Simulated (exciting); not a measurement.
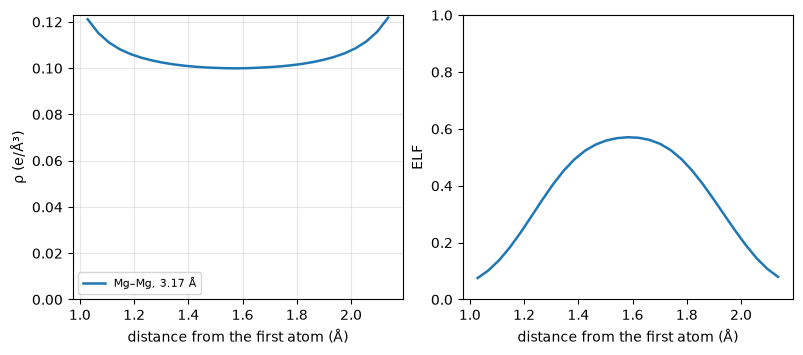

Figure. Mg. Electron density and ELF along straight lines between neighbouring atoms. The curves leave out the atomic cores.

Space group P6₃/mmc; a structure from a database of computed crystals, not necessarily the ambient phase.

All numbers below come from Kohn-Sham DFT of a periodic cell, LDA, all-electron LAPW+lo, shipped species files (exciting sodium).

The calculation treats all electrons.

> What can be read from the curves?

Mg–Mg (3.17 Å): ρ is about 0.1 e/Å³ halfway; the ELF reaches about 0.55 near the midpoint.

Cost: the LDA band structure behind this (4 atoms in its input) took 4.9 min of wall time on one thread of Arm Neoverse V2. The command was `OMP_NUM_THREADS=1 exciting_smp`. The host was shared with other jobs, which can slow a run.
